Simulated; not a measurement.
# CH5ClOSn: a spread of methods and bases, part 2 of 2

Gaussian basis; the settings change from run to run.

**7. B2GP-PLYP/def2-mTZVP**

Options: atoms shaken by 0.08 Å.

Contents of in.yaml:

```yaml
crystal:
  periodic: [false, false, false]
  atoms:
    - {symbol: C, position_ang: [0.236908, 1.110035, -0.736568]}
    - {symbol: Sn, position_ang: [-0.024640, -0.817123, 0.078893]}
    - {symbol: O, position_ang: [0.459306, -0.586653, 1.740696]}
    - {symbol: Cl, position_ang: [-2.165967, -1.288793, 0.015660]}
    - {symbol: H, position_ang: [-0.136609, 1.434551, -1.845220]}
    - {symbol: H, position_ang: [-0.408209, 1.891807, -0.278954]}
    - {symbol: H, position_ang: [1.243051, 1.513779, -0.733163]}
    - {symbol: H, position_ang: [0.732554, -1.966180, -0.694786]}
    - {symbol: H, position_ang: [0.303801, -1.474479, 2.329370]}
basis:
  gaussian: {orbitals: def2-mTZVP}
hamiltonian: {xc: {name: B2GP-PLYP}}
output: {forces: true}
```

Run with:

```bash
$ dft run in.yaml --threads 4 --pin off --events-out ev --progress --plain --max-ram 10444MiB
```

The log of the run (excerpt; [...] marks lines left out):

```text
Functional definition: B2GP-PLYP
  name "B2GP-PLYP"
  cite "Karton, Tarnopolsky, Lamère, Schatz & Martin, J. Phys. Chem. A 112, 12868 (2008) doi:10.1021/jp801805p"
  cite "Becke, Phys. Rev. A 38, 3098 (1988) doi:10.1103/PhysRevA.38.3098"
  cite "Lee, Yang & Parr, Phys. Rev. B 37, 785 (1988) doi:10.1103/PhysRevB.37.785"
[...]
1183 factors; integrals over basis functions are off by at most 1.1e-3 eV
[...]
mean field -21495.09467926 eV, -789.9301595644 hartree, gradient 3.9e-6 eV, S^2 0.000000; 0 other end points of the search recorded, 0 dependent functions left out
11 core orbitals not correlated: weight in the atoms' cores, before any rotation towards them, 1.000 or more for the frozen orbitals, at most 0.000 for the correlated occupied ones
reference -21495.09481641 eV, -789.9301646045 hartree; 18, 18 occupied and 87, 87 virtual orbitals, 1183 factors
second order -19.90801563 eV of doubles, -0.00000000 eV of singles
[...]
Total energy: -21502.26170204 eV, -790.1935427934 hartree
Atom 0 at     0.236908     1.110035    -0.736568 Å, force    -1.687678     3.009402    -3.036544 eV/Å
Atom 1 at    -0.024640    -0.817123     0.078893 Å, force    -0.397776     1.853255    -7.803674 eV/Å
Atom 2 at     0.459306    -0.586653     1.740696 Å, force     1.705478    -2.711498    10.626596 eV/Å
Atom 3 at    -2.165967    -1.288793     0.015660 Å, force    -3.284742    -0.798638    -0.044404 eV/Å
Atom 4 at    -0.136609     1.434551    -1.845220 Å, force     0.964132    -1.870384     2.073715 eV/Å
Atom 5 at    -0.408209     1.891807    -0.278954 Å, force     0.527810    -0.781159     0.733760 eV/Å
Atom 6 at     1.243051     1.513779    -0.733163 Å, force     0.254367    -0.269186     0.341152 eV/Å
Atom 7 at     0.732554    -1.966180    -0.694786 Å, force     1.176719    -1.921871    -1.135137 eV/Å
Atom 8 at     0.303801    -1.474479     2.329370 Å, force     0.741691     3.490079    -1.755464 eV/Å
Dipole moment:     0.340255    -0.142934     0.010620 e Å
```

Wall time 4.9 s (4 threads of Arm Neoverse V1, shared host).

Largest force 11.099 eV/Å, dipole 1.77 D.

**8. wB97/def2-TZVP**

Options: multiplicity 3, restricted open-shell orbitals, the search for lower states set to light.

Contents of in.yaml:

```yaml
crystal:
  periodic: [false, false, false]
  atoms:
    - {symbol: C, position_ang: [0.238711, 1.231585, -0.775247]}
    - {symbol: Sn, position_ang: [-0.039557, -0.718955, -0.010965]}
    - {symbol: O, position_ang: [0.421637, -0.593697, 1.886896]}
    - {symbol: Cl, position_ang: [-2.314799, -1.256156, -0.098113]}
    - {symbol: H, position_ang: [-0.076960, 1.271920, -1.816894]}
    - {symbol: H, position_ang: [-0.364123, 1.917869, -0.181976]}
    - {symbol: H, position_ang: [1.290150, 1.507637, -0.697398]}
    - {symbol: H, position_ang: [0.766037, -2.042784, -0.724217]}
    - {symbol: H, position_ang: [0.167203, -1.363519, 2.400913]}
basis:
  gaussian: {orbitals: def2-TZVP}
magnetization: {spin_polarized: false, initial_magnetization: 2}
hamiltonian: {xc: {name: wB97}}
scf: {lower_state_search: light}
```

The command is unchanged.

The log of the run (excerpt; [...] marks lines left out):

```text
Functional definition: wB97
  name "wB97"
  cite "Chai & Head-Gordon, J. Chem. Phys. 128, 084106 (2008) doi:10.1063/1.2834918"
  cite "Becke, J. Chem. Phys. 107, 8554 (1997) doi:10.1063/1.475007"
[...]
  # The coefficients of nought are those of the uniform gas.
[...]
      + integral(e_c_pw_opposite_spin*poly(b97_u_opposite, 1, cos1, cos2, cos3, cos4))
1195 factors; their error is unknown
382 factors; integrals over basis functions are off by at most 4.0e-5 eV
[...]
mean field -21516.99626638 eV, -790.7350280455 hartree, gradient 6.0e-6 eV, S^2 2.000000; 14 other end points of the search recorded, 0 dependent functions left out
reference -21516.99626220 eV, -790.7350278918 hartree; 30, 28 occupied and 149, 151 virtual orbitals, 1195 factors
Total energy: -21516.99626220 eV, -790.7350278918 hartree
```

Wall time 55 s (4 threads of Arm Neoverse V1, shared host); peak memory 0.72 GiB.

**9. PBE/STO-3G**

This run has a grid of angular degree 11.

in.yaml: that of step 8 with these lines changed.

```diff
@@ -13,5 +13,4 @@
 basis:
-  gaussian: {orbitals: def2-TZVP}
-magnetization: {spin_polarized: false, initial_magnetization: 2}
-hamiltonian: {xc: {name: wB97}}
-scf: {lower_state_search: light}
+  gaussian: {orbitals: STO-3G, final_grid: {core_spheres: 5, valence_spheres: 4, degree: 11}}
+hamiltonian: {xc: {name: PBE}}
+output: {forces: true}
```

Same command.

The log of the run (excerpt; [...] marks lines left out):

```text
Functional definition: PBE
  name "PBE"
  cite "Perdew, Burke & Ernzerhof, Phys. Rev. Lett. 77, 3865 (1996) doi:10.1103/PhysRevLett.77.3865"
  parent pbe
[...]
669 factors; integrals over basis functions are off by at most 3.3e-5 eV
[...]
mean field -177811.50994245 eV, -6534.4524654147 hartree, gradient 1.6e-5 eV, S^2 0.000000; 0 other end points of the search recorded, 0 dependent functions left out
[...]
reference -177811.50999807 eV, -6534.4524674587 hartree; 43, 43 occupied and 8, 8 virtual orbitals, 669 factors
Total energy: -177811.50999807 eV, -6534.4524674587 hartree
Atom 0 at     0.238711     1.231585    -0.775247 Å, force    -0.173270    -1.263609     0.553688 eV/Å
Atom 1 at    -0.039557    -0.718955    -0.010965 Å, force     0.834449    -0.821861     0.518855 eV/Å
Atom 2 at     0.421637    -0.593697     1.886896 Å, force     1.177852     3.894551    -1.940625 eV/Å
Atom 3 at    -2.314799    -1.256156    -0.098113 Å, force    -0.461442    -0.032450    -0.271890 eV/Å
Atom 4 at    -0.076960     1.271920    -1.816894 Å, force    -0.083818     0.220483    -0.495943 eV/Å
Atom 5 at    -0.364123     1.917869    -0.181976 Å, force    -0.202200     0.473056     0.096727 eV/Å
Atom 6 at     1.290150     1.507637    -0.697398 Å, force     0.441086     0.387435    -0.140047 eV/Å
Atom 7 at     0.766037    -2.042784    -0.724217 Å, force    -0.486147     0.629138     0.147105 eV/Å
Atom 8 at     0.167203    -1.363519     2.400913 Å, force    -1.046510    -3.486744     1.532130 eV/Å
Dipole moment:     0.583942     0.006629    -0.016279 e Å
```

Run time: 0.6 s. Hardware: 4 threads of Arm Neoverse V1, shared host.

Largest force 4.508 eV/Å, dipole 2.81 D.

**10. LC-wPBE/def2-TZVPP**

Set apart from the defaults: multiplicity 3, atoms shaken by 0.08 Å.

Contents of in.yaml:

```yaml
crystal:
  periodic: [false, false, false]
  atoms:
    - {symbol: C, position_ang: [0.184454, 1.225242, -0.620925]}
    - {symbol: Sn, position_ang: [-0.119920, -0.811372, 0.128975]}
    - {symbol: O, position_ang: [0.460083, -0.532795, 1.866647]}
    - {symbol: Cl, position_ang: [-2.256483, -1.283198, -0.140775]}
    - {symbol: H, position_ang: [-0.143233, 1.344705, -1.860095]}
    - {symbol: H, position_ang: [-0.400324, 1.850266, -0.075334]}
    - {symbol: H, position_ang: [1.362257, 1.545796, -0.792231]}
    - {symbol: H, position_ang: [0.971716, -2.015663, -0.741485]}
    - {symbol: H, position_ang: [0.134108, -1.375233, 2.437343]}
basis:
  gaussian: {orbitals: def2-TZVPP}
magnetization: {spin_polarized: true, initial_magnetization: 2}
hamiltonian: {xc: {name: LC-wPBE}}
output: {forces: true}
```

The command is unchanged.

The log of the run (excerpt; [...] marks lines left out):

```text
Functional definition: LC-wPBE
  name "LC-wPBE"
  cite "Vydrov & Scuseria, J. Chem. Phys. 125, 234109 (2006) doi:10.1063/1.2409292"
  cite "Heyd & Scuseria, J. Chem. Phys. 120, 7274 (2004) doi:10.1063/1.1668634"
  cite "Ernzerhof & Perdew, J. Chem. Phys. 109, 3313 (1998) doi:10.1063/1.476928"
  cite "Perdew, Burke & Ernzerhof, Phys. Rev. Lett. 77, 3865 (1996) doi:10.1103/PhysRevLett.77.3865"
  parent pbe
[...]
1308 factors; their error is unknown
392 factors; integrals over basis functions are off by at most 3.3e-5 eV
[...]
mean field -21511.59021430 eV, -790.5363592959 hartree, gradient 3.9e-5 eV, S^2 2.020327; 4 other end points of the search recorded, 0 dependent functions left out
[...]
reference -21511.59021431 eV, -790.5363592963 hartree; 30, 28 occupied and 194, 196 virtual orbitals, 1308 factors
Total energy: -21511.59021431 eV, -790.5363592963 hartree
Atom 0 at     0.184454     1.225242    -0.620925 Å, force     4.438765    -0.664028    -7.380299 eV/Å
Atom 1 at    -0.119920    -0.811372     0.128975 Å, force    -0.267081     1.562823    -0.831731 eV/Å
Atom 2 at     0.460083    -0.532795     1.866647 Å, force     0.090105    -2.349606     5.689429 eV/Å
Atom 3 at    -2.256483    -1.283198    -0.140775 Å, force    -3.919530    -0.397413    -0.540348 eV/Å
Atom 4 at    -0.143233     1.344705    -1.860095 Å, force     0.487940    -0.691976     3.874528 eV/Å
Atom 5 at    -0.400324     1.850266    -0.075334 Å, force    -1.516924     1.857030     1.937380 eV/Å
Atom 6 at     1.362257     1.545796    -0.792231 Å, force    -3.184673    -0.867537     1.289707 eV/Å
Atom 7 at     0.971716    -2.015663    -0.741485 Å, force     2.681277    -1.630337    -2.254540 eV/Å
Atom 8 at     0.134108    -1.375233     2.437343 Å, force     1.190121     3.181044    -1.784127 eV/Å
Dipole moment:     0.370539     0.110311    -0.190993 e Å
```

Wall time 12 s (4 threads of Arm Neoverse V1, shared host); peak memory 0.72 GiB.

Largest force 8.638 eV/Å, dipole 2.07 D, ⟨S²⟩ 2.020.

**11. The runs in one table**

```csv
level,charge,multiplicity,geometry,functions,energy (eV),time
RPBE/x2c-TZVPPall,0,1,relaxed,234,-183800.526,2.3 s
BLYP/def2-SVPD,0,1,relaxed,142,-21512.850,1.1 s
B97M-V/def2-TZVP,0,1,scaled,179,-21519.047,7.5 s
PBE/x2c-TZVPPall,0,1,relaxed,234,-183787.248,3 s
BHLYP/def2-TZVP,0,1,relaxed,179,-21519.873,3 s
B2GP-PLYP/def2-mTZVP,0,1,shaken,116,-21502.262,4.9 s
wB97/def2-TZVP,0,3,relaxed,179,-21516.996,55 s
PBE/STO-3G,0,1,relaxed,51,-177811.510,0.6 s
LC-wPBE/def2-TZVPP,0,3,shaken,224,-21511.590,12 s
```

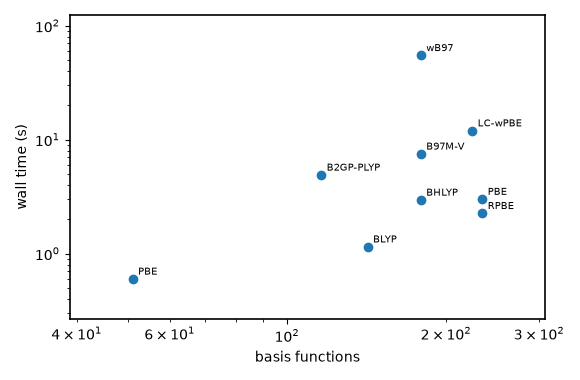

Wall time against the number of basis functions (shared host).

**12. Results**

What follows sums up all 2 parts.

| quantity | value |
| --- | --- |
| runs | 9 |
| quickest | PBE/STO-3G, 0.6 s |
| slowest | wB97/def2-TZVP, 55 s |
| spread of total energies, same state and geometry | 162287.7 eV |
| dipole, same state and geometry | 2.05 to 2.81 D |

What this shows: Run time spans a factor of 92, from PBE/STO-3G to wB97/def2-TZVP. The jobs differ in tasks and options as well as level. The totals spread over 162288 eV; they can't be compared across methods or bases. Some of these runs are scalar-relativistic and others not, which shifts the totals of all-electron atoms past neon by eV; core potentials, where a basis has them, take the core out of the total altogether. At the PBE0-D4/def2-TZVP geometry and in the same state, runs without warnings or point charges leave forces up to 4.51 eV/Å (PBE/STO-3G), against 11.1 eV/Å where the atoms were moved. At that geometry and state the dipole changes by 37 % between the lowest and highest value.
